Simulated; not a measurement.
## The vacancy V_O in ZnO (P6_3mc) at charge 0

Wanted: the geometry of V_O at charge 0 in ZnO (P6_3mc), and the states that it brings. We take a cell of 128 host atoms with 1 O taken out.

Main program and level: unnamed code; plane-wave PAW DFT, PBEsol and HSE06 form with 0.375 exact exchange; relaxation and single points of a defect supercell.

## 1. The starting structure

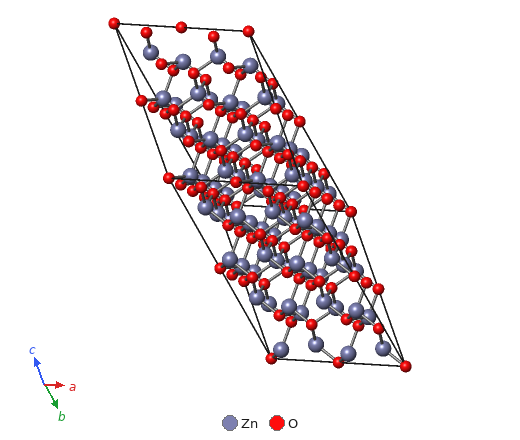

The starting structure, seen slightly off an axis (zinc blue, oxygen red). Bonds to atoms that aren't drawn are left out. Some periodic images of atoms are drawn too.

The cell holds 127 atoms: 64 Zn and 63 O. Its edges and angles: a = 15.357 Å, b = 15.357 Å, c = 12.301 Å, α = 125.3°, β = 125.3°, γ = 94.3°. It derives from ZnO (space group P6_3mc). Nearest the centre at fractional (0.553, 0.387, 0.500): Zn8 at 1.98 Å, Zn116 at 1.98 Å, Zn86 at 1.98 Å, Zn20 at 1.99 Å, O15 at 3.22 Å, O93 at 3.22 Å, O92 at 3.22 Å, O78 at 3.22 Å.

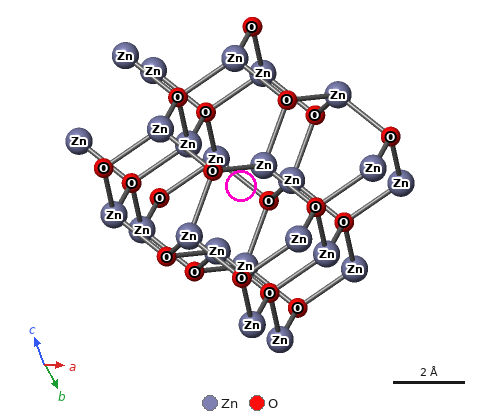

The atoms within 5 Å of the centre. A ring marks the centre wherever it is empty.

Screening for the image-charge correction: ε∞ = (5.35, 5.35, 5.38), ε0 = (10.39, 10.39, 11.40), computed on the host (DFPT, PBEsol).

The cell's shortest repeat is 12.3 Å.

## 2. Geometry, PBEsol

Random displacements of about 0.05 Å break the site symmetry at the start, so that the relaxation can reach a distorted minimum if there is one. Forces are taken at one point at (¼, ¼, ¼).

File q0.relax/input.yaml:

```yaml
crystal:
  lattice:
    - [-4.87506331, 2.81461911, 5.22188359]
    - [4.87506331, -2.81461911, 5.22188359]
    - [1.6250211, 2.81461911, -5.22188359]
  atoms:
    - { symbol: Zn, position: [0.416613, 0.08328, 0.0] }
    - { symbol: Zn, position: [0.416613, 0.58328, 0.5] }
    - { symbol: Zn, position: [0.916613, 0.08328, 0.5] }
    - { symbol: Zn, position: [0.916613, 0.58328, 0.0] }
    - { symbol: Zn, position: [0.33328, 0.166613, 0.5] }
    - { symbol: Zn, position: [0.33328, 0.666613, 0.0] }
    - { symbol: Zn, position: [0.83328, 0.166613, 0.0] }
    - { symbol: Zn, position: [0.83328, 0.666613, 0.5] }
    - { symbol: O, position: [0.106875, 0.273542, 0.5] }
    - { symbol: O, position: [0.106875, 0.773542, 0.0] }
    - { symbol: O, position: [0.606875, 0.273542, 0.0] }
    - { symbol: O, position: [0.606875, 0.773542, 0.5] }
    - { symbol: O, position: [0.023542, 0.356875, 0.0] }
    - { symbol: O, position: [0.023542, 0.856875, 0.5] }
    - { symbol: O, position: [0.523542, 0.356875, 0.5] }
    - { symbol: O, position: [0.523542, 0.856875, 0.0] }
  supercell: [2, 2, 2]
  defects: [{ vacancy: 89 }]
basis:
  ecutwfc: 420
  xc_grid: 2
hamiltonian:
  xc: pbesol
kpoints:
  mp_grid: { grid: [1, 1, 1], shift: [0.25, 0.25, 0.25] }
scf:
  occupations: { method: fixed }
  max_iter: 60
output:
  forces: true
  charged_corrections:
    epsilon: [5.35, 5.35, 5.38]
    static_epsilon: [10.39, 10.39, 11.4]
    defect_position: [0.553438, 0.386771, 0.5]
relax:
  f_tol: 0.02
  max_steps: 60
  random_displacement: { amplitude: 0.05, seed: 11 }
checkpoint:
  write: "../q0.relax.run"
  compress: false
  write_wavefunctions: true
  write_every: 100000
```

On the command line:

```
$ dft run input.yaml --threads 10 --pin off --max-ram 65945MiB --backend cuda --events-out ev --progress --plain --runs-dir out
```

Numbers of over 12 decimals in the logs are rounded to 6 here.

Output:

```text
[... repeated set-up lines and file paths are left out, and long positions are rounded to six places ...]
Engine: dft, x86_64-unknown-linux-gnu
Pseudopotentials: kind: paw
Pseudopotential: Zn, paw, valence charge 12, recommended cutoff 420 eV (normal), Zn.paw
Pseudopotential: O, paw, valence charge 6, recommended cutoff 420 eV (normal), O.paw
Functional definition: PBEsol
  exchange = pbesol_x
  correlation = pbesol_c
device memory: the entry about to start is reckoned to put 7.4 GiB on a device that reports 78.6 GiB free
GPU FFT provider: cuFFT
GPU libraries: cuBLAS 13.8.2, cuFFT 12.4.0, cuSOLVER 12.3.4
Crystal: 127 atoms, lattice volume = 1528.572 Å³
Basis set: ecut = 420 eV, 29931 PW (Γ), exchange–correlation on 216×216×180 points (8 copies of the dense FFT grid, shifted against one another)
Bands: 700, of which v1, the nominal top of the filled ones, is band 573 counted from 1 (572 counted from 0)
Symmetry: 1 space group operations
k-points: 1
Non-local potential: Zn, projectors of the file, l = 0: 2, l = 1: 2, l = 2: 3, l = 3: 1
Non-local potential: O, projectors of the file, l = 0: 2, l = 1: 2, l = 2: 1
PAW form: soft (Blöchl's): semilocal exchange-correlation on the pseudo side does not see the compensation charge
PAW frozen core: Zn, regenerated for the run's functional, and the local potential with it (the file was generated under x = pbe(κ = 0.804, μ = 0.219515), c = pbe(β = 0.066725))
PAW frozen core: O, regenerated for the run's functional, and the local potential with it (the file was generated under x = pbe(κ = 0.804, μ = 0.219515), c = pbe(β = 0.066725))
PAW one-centre angular grid: Zn, 590 points (default); XC on 64 Gauss nodes
PAW one-centre angular grid: O, 110 points (default); XC on 64 Gauss nodes
Initial density: superposition of atomic densities (neutral atoms: chi_scale 0, normalization atom), corrected by the library's trained network
Initial wavefunctions: pseudopotential atomic-orbital guess
GPU buffer pool allocated for 1049760 grid points (all kernels)
GPU transforms: local potential and band sums: pruned to the plane-wave sphere, on 108×108×81
Functional: x = pbesol(κ = 0.804, μ = 0.123457), c = pbesol(β = 0.046)
SCF iter   1: F=—  HF=-245333.049737 eV  |F-HF|=—  |Δ(HF+E_count)|=         —  Δρ=1.59e-2  dr2=3.14e0  ethr=1.77e-3  ⟨swp⟩=6.0  Hψ=2443  notcnv=0  defer=125
preconditioner: auto → Resta (q_TF=auto, 2.600 Å⁻¹)  ε∞=7.7  [insulator: Δε(μ)=1.089 eV  Ē_g=12.414 eV  n_scr=472 (ndim 8)  ℏωp=32.2 eV  f_vac=0.035  ε∞_Penn≈7.7]
SCF iter   2: F=—  HF=-245332.217151 eV  |F-HF|=—  |Δ(HF+E_count)|=   8.33e-1  Δρ=2.25e-3  dr2=4.69e-2  ethr=2.74e-4  ⟨swp⟩=2.0  Hψ=1292  notcnv=0  defer=125
SCF iter   3: F=—  HF=-245332.218040 eV  |F-HF|=—  |Δ(HF+E_count)|=   8.89e-4  Δρ=1.23e-3  dr2=2.34e-2  ethr=4.09e-6  ⟨swp⟩=3.0  Hψ=1135  notcnv=0  defer=125
SCF iter   4: F=—  HF=-245332.219959 eV  |F-HF|=—  |Δ(HF+E_count)|=   1.92e-3  Δρ=7.35e-4  dr2=8.27e-3  ethr=2.04e-6  ⟨swp⟩=3.0  Hψ=1154  notcnv=0  defer=125
SCF iter   5: F=—  HF=-245332.218276 eV  |F-HF|=—  |Δ(HF+E_count)|=   1.68e-3  Δρ=1.74e-4  dr2=8.94e-4  ethr=7.22e-7  ⟨swp⟩=2.0  Hψ=1151  notcnv=0  defer=125
SCF iter   6: F=—  HF=-245332.218455 eV  |F-HF|=—  |Δ(HF+E_count)|=   1.79e-4  Δρ=9.48e-5  dr2=1.15e-4  ethr=7.80e-8  ⟨swp⟩=2.0  Hψ=1089  notcnv=0  defer=125
SCF iter   7: F=-245332.218429 eV  HF=-245332.218425 eV  |F-HF|=4.11e-6  |Δ(HF+E_count)|=   3.03e-5  Δρ=2.31e-5  dr2=8.31e-6  ethr=8.73e-10  ⟨swp⟩=3.0  Hψ=2823  notcnv=0
SCF 1 converged in 7 iterations: F = -245332.218429 eV  dr2 = 8.31e-6
  greatest PAW one-centre occupation: 0.987 electrons in one spin orbital (limit 2), on the Zn atom at site 85 (counted from 0), in its partial waves of l = 2
relax step   1: F+E_penalty+E_count = -245332.21842872 eV  Δ(F+E_penalty+E_count) = +0.000e0 eV  max|allowed force component| = 1.051e0 eV/Å  Δτ_max = 0.0000 Å  (7 SCF iters, dr2 threshold 1.00e-5 eV, accepted)
[... the SCF cycles and remarks between the steps are left out from here to the last step ...]
relax step   2: F+E_penalty+E_count = -245333.29350915 eV  Δ(F+E_penalty+E_count) = -1.075e0 eV  max|allowed force component| = 6.960e-1 eV/Å  Δτ_max = 0.0928 Å  (6 SCF iters, dr2 threshold 6.90e-5 eV, accepted)
relax step   3: F+E_penalty+E_count = -245334.10260166 eV  Δ(F+E_penalty+E_count) = -8.091e-1 eV  max|allowed force component| = 2.291e-1 eV/Å  Δτ_max = 0.2000 Å  (7 SCF iters, dr2 threshold 3.03e-5 eV, accepted)
relax step   4: F+E_penalty+E_count = -245334.12347820 eV  Δ(F+E_penalty+E_count) = -2.088e-2 eV  max|allowed force component| = 3.309e-2 eV/Å  Δτ_max = 0.0590 Å  (6 SCF iters, dr2 threshold 5.68e-6 eV, accepted)
SCF iter   1: F=—  HF=-245334.119093 eV  |F-HF|=—  |Δ(HF+E_count)|=         —  Δρ=2.45e-4  dr2=4.54e-4  ethr=5.50e-7  ⟨swp⟩=5.0  Hψ=2154  notcnv=0  defer=125
SCF iter   2: F=—  HF=-245334.118950 eV  |F-HF|=—  |Δ(HF+E_count)|=   1.43e-4  Δρ=1.20e-4  dr2=1.08e-4  ethr=3.96e-8  ⟨swp⟩=2.0  Hψ=1274  notcnv=0  defer=122
SCF iter   3: F=—  HF=-245334.123969 eV  |F-HF|=—  |Δ(HF+E_count)|=   5.02e-3  Δρ=3.48e-5  dr2=1.25e-5  ethr=9.39e-9  ⟨swp⟩=2.0  Hψ=1089  notcnv=0  defer=121
SCF iter   4: F=—  HF=-245334.123957 eV  |F-HF|=—  |Δ(HF+E_count)|=   1.20e-5  Δρ=9.63e-6  dr2=1.27e-6  ethr=1.09e-9  ⟨swp⟩=2.0  Hψ=1093  notcnv=0  defer=121
SCF iter   5: F=—  HF=-245334.123958 eV  |F-HF|=—  |Δ(HF+E_count)|=   5.89e-7  Δρ=7.02e-6  dr2=7.15e-7  ethr=1.10e-10  ⟨swp⟩=2.0  Hψ=1151  notcnv=0  defer=121
SCF iter   6: F=-245334.123957 eV  HF=-245334.123958 eV  |F-HF|=1.69e-8  |Δ(HF+E_count)|=   1.65e-7  Δρ=1.42e-6  dr2=6.22e-8  ethr=8.73e-12  ⟨swp⟩=2.0  Hψ=2424  notcnv=0
SCF 5 converged in 6 iterations: F = -245334.123957 eV  dr2 = 6.22e-8
relax step   5: F+E_penalty+E_count = -245334.12395748 eV  Δ(F+E_penalty+E_count) = -4.793e-4 eV  max|allowed force component| = 7.336e-3 eV/Å  Δτ_max = 0.0044 Å  (6 SCF iters, accepted)
NSCF: frozen V_eff on 1 k-points
the band table was solved once a step of the walk had ended and its energy, with any forces and stress, was formed, with the checks that follow a solve (2951 applications of the Hamiltonian). They found nothing against the state; [...]
SCF converged after 6 iterations
Free energy (F): -245334.123957 eV
Harris-Foulkes:  -245334.123958 eV  (|F-HF|=1.69e-8)
Internal energy: -245334.123957 eV  (E = F + TS)
E sigma→0 (E₀):  -245334.123957 eV
Fermi energy:    7.060045 eV
--- Per-component energies (eV) ---
  E_band       = 1793.724051
  E_kinetic    = 19335.138009
  E_local      = -128005.974642  (includes V_loc(G=0)·N_el)
  E_nonlocal   = 42756.976827
  E_hartree    = 52443.991000
  E_xc         = -13195.839020
  E_vxc        = -9155.886724  (∫ρ·V_xc dr)
  E_paw        = -124467.739192  (= ΣΔE_a)
  E_vpaw       = -28024.643040  (= ΣTr[D̂ρ^β])
  E_aug_tail   = 0.131694  (compensation charges beyond the density's cutoff)
  E_ewald      = -94254.062486
  E_core_change = 53.253853  (= ΣΔE_core)
  E_smearing   = -0.000000  (= −TS)
  E_closure    = -0.000000  (closes the sum)
  Σ components = -245334.123957   (vs F -245334.123957, Δ=0.00e0)
--- Forces (eV/Å), atoms counted from 1 ---
  atom   1  Zn    -0.00097435    -0.00110167    -0.00184217
  atom   2  Zn     0.00157543    -0.00105629    -0.00112570
  [... 5 atoms left out ...]
  atom   8  Zn    -0.00059363    -0.00205607     0.00173924
  [... 6 atoms left out ...]
  atom  15  O     -0.00117944     0.00445992     0.00678917
  [... 4 atoms left out ...]
  atom  20  Zn     0.00327149     0.00188420    -0.00274517
  [... 57 atoms left out ...]
  atom  78  O      0.00037040     0.00329041    -0.00410670
  [... 7 atoms left out ...]
  atom  86  Zn    -0.00212750     0.00030235     0.00177741
  [... 5 atoms left out ...]
  atom  92  O      0.00412376    -0.00363860     0.00733574
  atom  93  O     -0.00299131    -0.00153360     0.00464951
  [... 1 atom left out ...]
  atom  95  O      0.00295654    -0.00113065    -0.00466671
  [... 20 atoms left out ...]
  atom 116  Zn     0.00085171     0.00064920    -0.00227404
  [... 9 atoms left out ...]
  atom 126  O     -0.00301939    -0.00183694    -0.00364245
  [... 1 atom left out ...]
  max |Σ_I F_I| component: 6.06e-5 eV/Å
--- Band table (eV) ---
  k-point 0: bands = ["-10.8872", "-10.8847", "-10.7377", "-10.7372", [... 692 left out ...] "16.7314", "16.9297", "17.0170", "17.0277"]
--- Relaxed structure (5 steps of the walk, 5 accepted, 0 SCFs on fresh bases) ---
  F+E_penalty+E_count = -245334.12395748 eV   max|allowed force component| = 7.336e-3 eV/Å
  atoms:
    - { symbol: Zn, position: [0.209146, 0.041790, 0.000594] }
    - { symbol: Zn, position: [0.208952, 0.291102, 0.249633] }
    [... 5 atoms left out ...]
    - { symbol: Zn, position: [0.430429, 0.338084, 0.275116] }
    [... 6 atoms left out ...]
    - { symbol: O, position: [0.267413, 0.181486, 0.255154] }
    [... 4 atoms left out ...]
    - { symbol: Zn, position: [0.469009, 0.302206, 0.498806] }
    [... 57 atoms left out ...]
    - { symbol: O, position: [0.510681, 0.425842, 0.251747] }
    [... 7 atoms left out ...]
    - { symbol: Zn, position: [0.654009, 0.338123, 0.498980] }
    [... 5 atoms left out ...]
    - { symbol: O, position: [0.511296, 0.182130, 0.498930] }
    - { symbol: O, position: [0.511174, 0.425209, 0.742592] }
    [... 1 atom left out ...]
    - { symbol: O, position: [0.757344, 0.426060, 0.498952] }
    [... 20 atoms left out ...]
    - { symbol: Zn, position: [0.654341, 0.562032, 0.722884] }
    [... 9 atoms left out ...]
    - { symbol: O, position: [0.757915, 0.673094, 0.746183] }
    [... 1 atom left out ...]
```

It took 9.8 s on 1 × NVIDIA H100 80GB HBM3 with 10 threads of AMD EPYC 7R13 (Zen 3), shared host; peak memory 2.5 GiB.

Relaxation path:

```csv
step,energy less that of the first step (eV),largest force component (eV/Å)
1,0.0000,1.0508
2,-1.0751,0.6960
3,-1.8842,0.2291
4,-1.9050,0.0331
5,-1.9055,0.0073
```

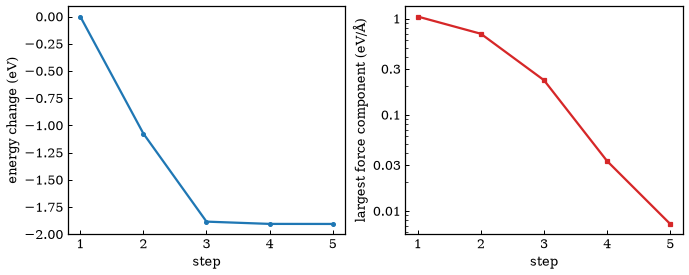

Energy and largest force along the relaxation.

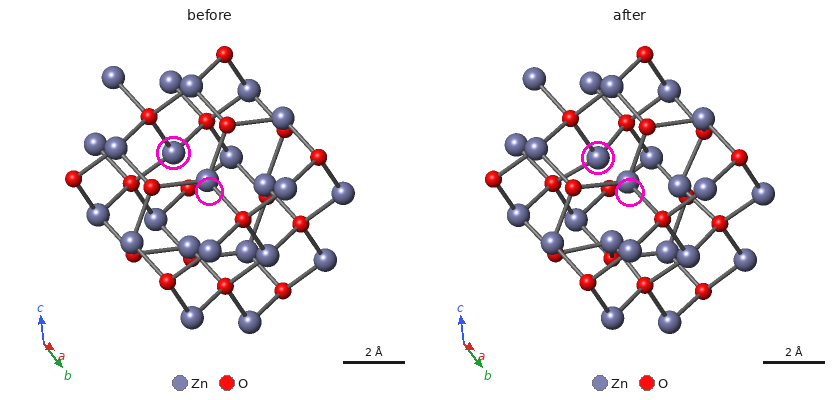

Before and after: the atoms that start within 5 Å of the centre. Zn20, which moves most, is ringed if it is among them. A ring with no atom in it marks the empty centre.

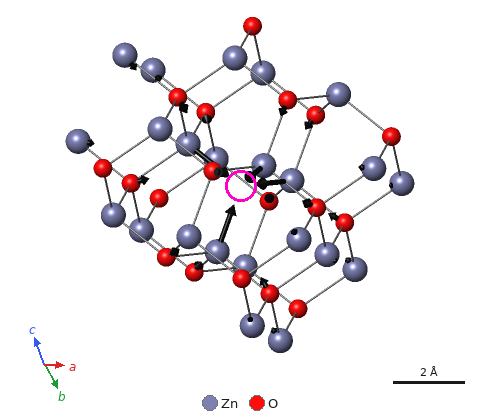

Displacements in the relaxation from the typed sites near the centre, exaggerated, the mean shift taken out; the longest in the cell stands for 0.24 Å. A ring marks the centre wherever it is empty.

The atoms that moved most (Å, from the sites as typed, ahead of the random displacement, the mean shift of all atoms taken out):

```csv
atom,dx,dy,dz,length
Zn20,0.000,-0.001,0.236,0.236
Zn86,0.172,-0.099,-0.069,0.211
Zn8,-0.001,0.197,-0.067,0.208
Zn116,-0.170,-0.097,-0.066,0.207
O92,0.043,-0.025,0.047,0.068
O95,0.022,-0.013,-0.058,0.064
O93,-0.044,-0.022,0.039,0.063
O15,-0.003,0.048,0.039,0.062
```

The largest force component ends at 0.0073 eV/Å, within the tolerance of 0.02 eV/Å. The energy fell by 1.91 eV, counted from the randomly displaced start.

The atoms nearest to the centre after the run:

```csv
atom,distance (Å)
Zn20,1.752
Zn116,1.763
Zn86,1.769
Zn8,1.774
O92,3.152
O93,3.152
O126,3.152
O95,3.153
O78,3.159
O15,3.160
O106,3.186
O120,3.189
O91,3.192
O12,3.196
O73,3.199
O11,3.200
```

## 3. Single point

The relaxed structure is kept and the sampling changed to a 2×2×2 shifted mesh. This run also reports how far each state near the gap is spread.

The sampling is now a 2×2×2 shifted mesh.

File q0.semi/input.yaml:

```yaml
crystal:
  checkpoint: "../q0.relax.run"
  host: checkpoint
basis:
  ecutwfc: 420
  xc_grid: 2
hamiltonian:
  xc: pbesol
kpoints:
  mp_grid: { grid: [2, 2, 2], shift: [0.5, 0.5, 0.5] }
scf:
  occupations: { method: fixed }
  max_iter: 60
output:
  forces: true
  charged_corrections:
    epsilon: [5.35, 5.35, 5.38]
    static_epsilon: [10.39, 10.39, 11.4]
    defect_position: [0.553438, 0.386771, 0.5]
  eigenvalues: true
  eigenstates: { localisation: true }
  populations: true
checkpoint:
  read: "../q0.relax.run"
  write: "../q0.semi.run"
  compress: false
  write_wavefunctions: false
  write_every: 100000
```

Output:

```text
[...]
crystal.checkpoint: the structure is that of <dir>, a `relax` run, at its step 5: its result, under pbesol at a charge of 0 e; 127 atoms read, 0 with a starting moment; crystal.structure_sha256 for this input is
[...]
GPU FFT provider: cuFFT
GPU libraries: cuBLAS 13.8.2, cuFFT 12.4.0, cuSOLVER 12.3.4
Crystal: 127 atoms, lattice volume = 1528.572 Å³
Basis set: ecut = 420 eV, 29931 PW (Γ), exchange–correlation on 216×216×180 points (8 copies of the dense FFT grid, shifted against one another)
Bands: 700, of which v1, the nominal top of the filled ones, is band 573 counted from 1 (572 counted from 0)
Symmetry: 1 space group operations
[...]
k-points: 4 of 8 (time reversal used)
[...]
Stability of the state it starts from, as read at its close in the unpolarized treatment: not read negative (Ritz values of 1 − χ₀K, real part plus size of imaginary part, from 1.0 to 1.5, by its mixing steps under no symmetry)
[...]
GPU buffer pool allocated for 1049760 grid points (all kernels)
[...]
iter 1 solved again at ethr=7.78e-7 eV; its pass at ethr=3.10e-3 eV (dr2=8.92e-3 eV) is discarded
[...]
SCF iter   8: F=-245333.973369 eV  HF=-245333.973369 eV  |F-HF|=1.31e-8  |Δ(HF+E_count)|=   1.01e-8  Δρ=1.56e-6  dr2=3.91e-8  ethr=8.73e-12  ⟨swp⟩=14.5  Hψ=18355  notcnv=0
SCF 1 converged in 8 iterations: F = -245333.973369 eV  dr2 = 3.91e-8
[...]
SCF converged after 8 iterations
Free energy (F): -245333.973369 eV
[...]
Internal energy: -245333.973369 eV  (E = F + TS)
E sigma→0 (E₀):  -245333.973369 eV
Fermi energy:    7.043692 eV
[...]
--- Forces (eV/Å), atoms counted from 1 ---
  atom   1  Zn    -0.00247552    -0.01032241     0.00304431
  atom   2  Zn     0.00752974    -0.00751543    -0.01189204
  [... 5 atoms left out ...]
  atom   8  Zn    -0.00481416    -0.04287754     0.01992990
  [... 6 atoms left out ...]
  atom  15  O      0.00771284     0.01555472     0.02397893
  [... 4 atoms left out ...]
  atom  20  Zn     0.00499563     0.00087887    -0.04748222
  [... 57 atoms left out ...]
  atom  78  O      0.00050661     0.01489696    -0.02169291
  [... 7 atoms left out ...]
  atom  86  Zn    -0.03791629     0.02094331     0.01332233
  [... 5 atoms left out ...]
  atom  92  O      0.00301075    -0.00299522     0.01989677
  atom  93  O     -0.00813787    -0.01481255     0.02183828
  [... 1 atom left out ...]
  atom  95  O     -0.00236065     0.00193807    -0.02550652
  [... 20 atoms left out ...]
  atom 116  Zn     0.03407252     0.02468492     0.01589153
  [... 9 atoms left out ...]
  atom 126  O     -0.01300798    -0.00774742    -0.02121136
  [... 1 atom left out ...]
  max |Σ_I F_I| component: 2.48e-5 eV/Å
--- Band table (eV) ---
[...]
[... further k-points left out ...]
--- Löwdin populations: 127 sites ---
  site symbol       q [e]
     0     Zn     10.5854
     1     Zn     10.5858
  [... 5 atoms left out ...]
     7     Zn     10.8090
  [... 6 atoms left out ...]
    14      O      7.2391
  [... 4 atoms left out ...]
    19     Zn     10.8135
  [... 57 atoms left out ...]
    77      O      7.2383
  [... 7 atoms left out ...]
    85     Zn     10.8089
  [... 5 atoms left out ...]
    91      O      7.2394
    92      O      7.2390
  [... 1 atom left out ...]
    94      O      7.2384
  [... 20 atoms left out ...]
   115     Zn     10.8084
  [... 9 atoms left out ...]
   125      O      7.2383
  [... 1 atom left out ...]
  spilling = 0.010278 (of n_electrons = 1146.000000)
```

It took 15 s on 1 × NVIDIA H100 80GB HBM3 with 10 threads; peak memory 3.8 GiB; 93 s of CPU time.

Under PBEsol at a 2×2×2 shifted mesh the largest force component on this structure is 0.05 eV/Å.

From eigenstates.tsv, first k-point; energies on the run's zero. The participation number counts the atoms that a state is spread over, of 127; bands count from 0.

```csv
spin,band,energy (eV),occupation,participation,largest share on,share
both,567,6.588,2.00,77.4,O90,0.02
both,568,6.697,2.00,86.9,O58,0.03
both,569,6.722,2.00,96.0,O47,0.02
both,570,6.765,2.00,66.9,O27,0.03
both,571,6.820,2.00,74.8,O121,0.02
both,572,7.043,2.00,22.2,Zn8,0.09
both,573,8.794,0.00,110.8,Zn86,0.02
both,574,9.053,0.00,102.7,Zn20,0.02
both,575,9.673,0.00,80.0,Zn116,0.04
both,576,9.927,0.00,94.7,O58,0.02
both,577,9.964,0.00,95.1,Zn86,0.03
```

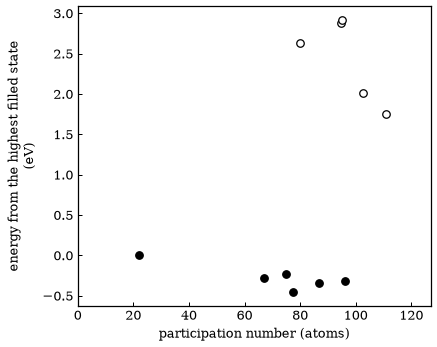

States next to the filling edge at the first k-point: energy against spread. Filled marks are occupied, open marks empty.

Under PBEsol at the first k-point of a 2×2×2 shifted mesh, the highest filled state is spread over 22 of 127 atoms, and the lowest empty one, 1.75 eV above it, is spread over 111 of 127 atoms.

Valence electrons by atom (Löwdin), nearest atoms first, with the excess over far atoms of the same element, which can also hold differences between inequivalent host sites (the log counts sites from 0):

```csv
atom,distance from the centre (Å),electrons,excess
Zn20,1.75,10.814,0.229
Zn116,1.76,10.808,0.224
Zn86,1.77,10.809,0.225
Zn8,1.77,10.809,0.225
O92,3.15,7.239,0.004
O93,3.15,7.239,0.003
O126,3.15,7.238,0.002
O95,3.15,7.238,0.003
```

(Part 1 of 2 ends here.)

[Logs are printed without paths, hosts, clocks, repeated set-up lines and the standing remarks that a program may print on its own settings, such as how far it seeks lower states.]

[Hosts, paths, dates, database ids (printed as entryN), source tags and the programs' standing remarks are cut or masked in the printed files.]

[A defect's name tells the site on which it was built; relaxed atoms can leave that site.]

[For some hosts the program warned that the k-mesh of the response run may be too coarse for force constants and the static dielectric constant; such warnings are not shown here.]
